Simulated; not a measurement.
# CH₆GeOSi: single points with varied inputs, part 2 of 2

Gaussian basis; the settings change from run to run. The steps go on from the part before.

## Step 7: r2SCAN/x2c-TZVPPall

This run has D3(BJ) with three-body dispersion.

Contents of in.yaml:

```yaml
crystal:
  periodic: [false, false, false]
  atoms:
    - {symbol: C, position_ang: [0.454998, 1.819144, -1.274955]}
    - {symbol: Ge, position_ang: [0.445536, 1.219851, 0.614811]}
    - {symbol: O, position_ang: [-0.109620, -0.448690, 0.233592]}
    - {symbol: Si, position_ang: [-0.437247, -1.778916, 1.134036]}
    - {symbol: H, position_ang: [1.142794, 1.185507, -1.844407]}
    - {symbol: H, position_ang: [0.751972, 2.863750, -1.383489]}
    - {symbol: H, position_ang: [-0.543481, 1.677311, -1.700532]}
    - {symbol: H, position_ang: [0.436821, -2.899559, 0.699094]}
    - {symbol: H, position_ang: [-0.200642, -1.518580, 2.582457]}
    - {symbol: H, position_ang: [-1.858031, -2.171018, 0.942394]}
basis:
  gaussian: {orbitals: x2c-TZVPPall}
hamiltonian: {xc: {name: r2SCAN}, dispersion: d3bjatm}
output: {forces: true}
```

The run is started by

```
$ dft run in.yaml --threads 2 --pin off --events-out ev --progress --plain --max-ram 32768MiB --backend cpu
```

Output (excerpt; [...] marks lines left out):

```text
Functional definition: r2SCAN
  name "r2SCAN"
  cite "Furness, Kaplan, Ning, Perdew & Sun, J. Phys. Chem. Lett. 11, 8208 (2020) doi:10.1021/acs.jpclett.0c02405"
  cite "Furness, Kaplan, Ning, Perdew & Sun, J. Phys. Chem. Lett. 11, 9248 (2020) doi:10.1021/acs.jpclett.0c03077"
  parent r2scan
[...]
1367 factors; their error is unknown
[...]
mean field -68189.33251015 eV, -2505.9117493582 hartree, gradient 9.2e-6 eV, S^2 0.000000; 0 other end points of the search recorded, 0 dependent functions left out
[...]
reference -68189.33252349 eV, -2505.9117498486 hartree; 33, 33 occupied and 203, 203 virtual orbitals, 1367 factors
Total energy: -68189.38979546 eV, -2505.9138545546 hartree
Relativity: scalar
Atom 0 at     0.454998     1.819144    -1.274955 Å, force    -0.000214     0.011791    -0.030862 eV/Å
Atom 1 at     0.445536     1.219851     0.614811 Å, force     0.039010     0.104016     0.064046 eV/Å
Atom 2 at    -0.109620    -0.448690     0.233592 Å, force    -0.028999    -0.057339    -0.105977 eV/Å
Atom 3 at    -0.437247    -1.778916     1.134036 Å, force    -0.007403    -0.056179     0.072817 eV/Å
Atom 4 at     1.142794     1.185507    -1.844407 Å, force    -0.020955     0.008872     0.011077 eV/Å
Atom 5 at     0.751972     2.863750    -1.383489 Å, force    -0.008042    -0.028684     0.001221 eV/Å
Atom 6 at    -0.543481     1.677311    -1.700532 Å, force     0.024071    -0.003505     0.007311 eV/Å
Atom 7 at     0.436821    -2.899559     0.699094 Å, force    -0.029119     0.032095     0.011681 eV/Å
Atom 8 at    -0.200642    -1.518580     2.582457 Å, force    -0.011734    -0.020319    -0.035601 eV/Å
Atom 9 at    -1.858031    -2.171018     0.942394 Å, force     0.043386     0.009252     0.004285 eV/Å
Dipole moment:     0.061052     0.215644    -0.065365 e Å
```

Run time: 14 s. Hardware: 2 threads, shared host.

Largest force 0.128 eV/Å, dipole 1.12 D.

## Step 8: revPBE0/def2-SVP

Options: relativity set to none.

in.yaml, as its differences from that of step 7:

```diff
@@ -14,4 +14,4 @@
 basis:
-  gaussian: {orbitals: x2c-TZVPPall}
-hamiltonian: {xc: {name: r2SCAN}, dispersion: d3bjatm}
+  gaussian: {orbitals: def2-SVP}
+hamiltonian: {xc: {name: revPBE0}, pseudopotentials: {relativity: none}}
 output: {forces: true}
```

The command is unchanged.

Output (excerpt; [...] marks lines left out):

```text
Functional definition: revPBE0
  name "revPBE0"
  cite "Zhang & Yang, Phys. Rev. Lett. 80, 890 (1998) doi:10.1103/PhysRevLett.80.890"
  cite "Adamo & Barone, J. Chem. Phys. 110, 6158 (1999) doi:10.1063/1.478522"
  cite "Perdew, Burke & Ernzerhof, Phys. Rev. Lett. 77, 3865 (1996) doi:10.1103/PhysRevLett.77.3865"
[...]
1064 factors; integrals over basis functions are off by at most 1.2e-3 eV
[...]
mean field -67559.73548069 eV, -2482.7744852821 hartree, gradient 1.7e-5 eV, S^2 0.000000; 0 other end points of the search recorded, 0 dependent functions left out
[...]
reference -67559.73551762 eV, -2482.7744866390 hartree; 33, 33 occupied and 75, 75 virtual orbitals, 1064 factors
Total energy: -67559.73551762 eV, -2482.7744866390 hartree
Atom 0 at     0.454998     1.819144    -1.274955 Å, force     0.013121    -0.013266     0.187518 eV/Å
Atom 1 at     0.445536     1.219851     0.614811 Å, force     0.086843     0.239502     0.126217 eV/Å
Atom 2 at    -0.109620    -0.448690     0.233592 Å, force     0.118205     0.527521    -0.466608 eV/Å
Atom 3 at    -0.437247    -1.778916     1.134036 Å, force    -0.160217    -0.632844     0.351427 eV/Å
Atom 4 at     1.142794     1.185507    -1.844407 Å, force     0.182911    -0.171987    -0.168577 eV/Å
Atom 5 at     0.751972     2.863750    -1.383489 Å, force     0.085941     0.305058    -0.040726 eV/Å
Atom 6 at    -0.543481     1.677311    -1.700532 Å, force    -0.271553    -0.039637    -0.130384 eV/Å
Atom 7 at     0.436821    -2.899559     0.699094 Å, force     0.078559    -0.144730    -0.026949 eV/Å
Atom 8 at    -0.200642    -1.518580     2.582457 Å, force     0.017273     0.001907     0.170570 eV/Å
Atom 9 at    -1.858031    -2.171018     0.942394 Å, force    -0.151082    -0.071525    -0.002488 eV/Å
Dipole moment:     0.055245     0.195264    -0.062239 e Å
```

Run time: 3 s. Hardware: 2 threads, shared host.

Largest force 0.741 eV/Å, dipole 1.02 D.

## Step 9: MP2/def2-TZVPP

This run has correlated electrons set to outside_noble_gas, high accuracy.

in.yaml, as its differences from that of step 8:

```diff
@@ -14,4 +14,6 @@
 basis:
-  gaussian: {orbitals: def2-SVP}
-hamiltonian: {xc: {name: revPBE0}, pseudopotentials: {relativity: none}}
+  gaussian: {orbitals: def2-TZVPP}
+hamiltonian: {xc: {name: HF}}
+correlation: {method: mp2, electrons: outside_noble_gas}
+accuracy: high
 output: {forces: true}
```

Same command.

Output (excerpt; [...] marks lines left out):

```text
Functional definition: HF
  name "HF"
  cite "Fock, Z. Phys. 61, 126 (1930) doi:10.1007/BF01340294"
  parent pbe
[...]
4099 factors; integrals over basis functions are off by at most 3.3e-8 eV
[...]
mean field -67501.62026675 eV, -2480.6387905617 hartree, gradient 8.0e-8 eV, S^2 0.000000; 0 other end points of the search recorded, 0 dependent functions left out; unrestricted orbitals would lower it
21 core orbitals not correlated: weight in the atoms' cores, before any rotation towards them, 0.995 or more for the frozen orbitals, at most 0.007 for the correlated occupied ones
reference -67501.62026675 eV, -2480.6387905617 hartree; 12, 12 occupied and 203, 203 virtual orbitals, 4099 factors
second order -17.35055047 eV of doubles, -0.00000000 eV of singles
[...]
Total energy: -67518.97081723 eV, -2481.2764115309 hartree
Atom 0 at     0.454998     1.819144    -1.274955 Å, force     0.004824     0.076806    -0.209247 eV/Å
Atom 1 at     0.445536     1.219851     0.614811 Å, force     0.047256     0.107237     0.144208 eV/Å
Atom 2 at    -0.109620    -0.448690     0.233592 Å, force     0.008722     0.087998    -0.186343 eV/Å
Atom 3 at    -0.437247    -1.778916     1.134036 Å, force    -0.099131    -0.408592     0.260172 eV/Å
Atom 4 at     1.142794     1.185507    -1.844407 Å, force    -0.065844     0.064799     0.055563 eV/Å
Atom 5 at     0.751972     2.863750    -1.383489 Å, force    -0.032055    -0.107152    -0.006846 eV/Å
Atom 6 at    -0.543481     1.677311    -1.700532 Å, force     0.097936     0.018030     0.041812 eV/Å
Atom 7 at     0.436821    -2.899559     0.699094 Å, force    -0.122367     0.149968     0.063773 eV/Å
Atom 8 at    -0.200642    -1.518580     2.582457 Å, force    -0.034356    -0.038490    -0.193640 eV/Å
Atom 9 at    -1.858031    -2.171018     0.942394 Å, force     0.195017     0.049397     0.030549 eV/Å
Dipole moment:     0.060075     0.210089    -0.056129 e Å
```

Wall time 100 s (2 threads, shared host); peak memory 1.6 GiB.

Largest force 0.494 eV/Å, dipole 1.08 D.

## Step 10: PBE-QIDH/def2-SVP

This run has charge +1, multiplicity 2, density fitting with def2-universal-jkfit, a grid of angular degree 11.

in.yaml, as its differences from that of step 9:

```diff
@@ -14,6 +14,6 @@
 basis:
-  gaussian: {orbitals: def2-TZVPP}
-hamiltonian: {xc: {name: HF}}
-correlation: {method: mp2, electrons: outside_noble_gas}
-accuracy: high
+  gaussian: {orbitals: def2-SVP, fitting: {mean_field: def2-universal-jkfit}, final_grid: {core_spheres: 5, valence_spheres: 4, degree: 11}}
+total_charge: 1
+magnetization: {spin_polarized: true, initial_magnetization: 1}
+hamiltonian: {xc: {name: PBE-QIDH}}
 output: {forces: true}
```

Launched as before.

Output (excerpt; [...] marks lines left out):

```text
Functional definition: PBE-QIDH
  name "PBE-QIDH"
  cite "Brémond, Sancho-García, Pérez-Jiménez & Adamo, J. Chem. Phys. 141, 031101 (2014) doi:10.1063/1.4890314"
  cite "Perdew, Burke & Ernzerhof, Phys. Rev. Lett. 77, 3865 (1996) doi:10.1103/PhysRevLett.77.3865"
[...]
654 factors; integrals over basis functions are off by at most 3.5e-1 eV
[...]
mean field -67524.48641791 eV, -2481.4791061173 hartree, gradient 1.5e-6 eV, S^2 0.768752; 0 other end points of the search recorded, 0 dependent functions left out
16 core orbitals not correlated: weight in the atoms' cores, before any rotation towards them, 1.000 or more for the frozen orbitals, at most 0.000 for the correlated occupied ones
reference -67524.48642780 eV, -2481.4791064808 hartree; 17, 16 occupied and 75, 76 virtual orbitals, 654 factors
second order -19.21345288 eV of doubles, -0.00000000 eV of singles
[...]
Atom 0 at     0.454998     1.819144    -1.274955 Å, force     0.265052     1.054121    -0.802917 eV/Å
Atom 1 at     0.445536     1.219851     0.614811 Å, force    -0.907644    -2.388021    -1.693073 eV/Å
Atom 2 at    -0.109620    -0.448690     0.233592 Å, force     1.257116     3.989250     0.164451 eV/Å
Atom 3 at    -0.437247    -1.778916     1.134036 Å, force    -0.824153    -3.110319     1.500686 eV/Å
Atom 4 at     1.142794     1.185507    -1.844407 Å, force     0.224777    -0.326186     0.468131 eV/Å
Atom 5 at     0.751972     2.863750    -1.383489 Å, force     0.050716     0.098989     0.223443 eV/Å
Atom 6 at    -0.543481     1.677311    -1.700532 Å, force    -0.298840    -0.179355     0.518136 eV/Å
Atom 7 at     0.436821    -2.899559     0.699094 Å, force    -0.016699     0.338027    -0.059233 eV/Å
Atom 8 at    -0.200642    -1.518580     2.582457 Å, force     0.054232     0.251450    -0.239215 eV/Å
Atom 9 at    -1.858031    -2.171018     0.942394 Å, force     0.195443     0.272044    -0.080409 eV/Å
Dipole moment:     0.241495     0.816259    -0.142506 e Å
```

Wall time 9.5 s (2 threads, shared host).

Largest force 4.186 eV/Å, ⟨S²⟩ 0.769.

## Step 11: All runs side by side

```csv
level,charge,multiplicity,geometry,functions,energy (eV),time
wB97X/def2-TZVP,0,1,scaled,183,-67572.053,18 s
B3LYP5/ANO-RCC-VTZP,-1,2,relaxed,221,-68188.489,62 s
MP2/aug-cc-pVDZ,0,1,shaken,163,-67514.452,20 s
SVWN5/cc-pVTZ-DK,0,1,relaxed,221,-68045.778,21 s
B97/def2-TZVPD,0,1,relaxed,228,-67575.731,20 s
r2SCAN/x2c-TZVPPall,0,1,relaxed,236,-68189.390,14 s
revPBE0/def2-SVP,0,1,relaxed,108,-67559.736,3 s
MP2/def2-TZVPP,0,1,relaxed,236,-67518.971,100 s
PBE-QIDH/def2-SVP,1,2,relaxed,108,-67530.891,9.5 s
```

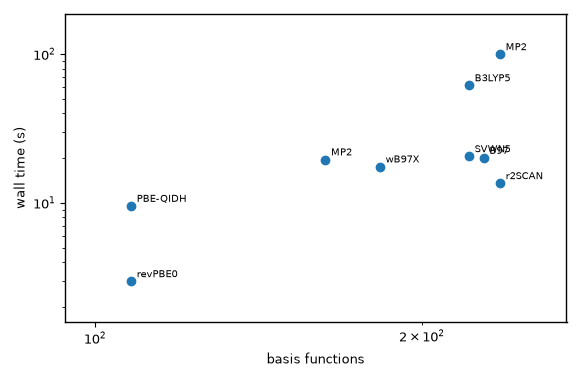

Wall time against the number of basis functions (shared host).

## Step 12: Results

The summary covers parts 1 to 2.

```
                                         quantity                  value
                                             runs                      9
                                         quickest  revPBE0/def2-SVP, 3 s
                                          slowest  MP2/def2-TZVPP, 100 s
spread of total energies, same state and geometry               670.4 eV
                  dipole, same state and geometry         1.02 to 1.12 D
```

**Reading.** MP2/def2-TZVPP took 34 times as long as revPBE0/def2-SVP. The jobs differ in tasks and options as well as level. Total energies at one charge and spin differ by 670 eV between levels, so only differences within one level mean anything. Some of these runs are scalar-relativistic and others not, which shifts the totals of all-electron atoms past neon by eV; core potentials, where a basis has them, take the core out of the total altogether. At the PBE0-D4/def2-TZVP geometry and in the same state, runs without warnings or point charges leave forces up to 0.74 eV/Å (revPBE0/def2-SVP), against 4.6 eV/Å where the atoms were moved. At that geometry and state the dipole changes by 10 % between the lowest and highest value.
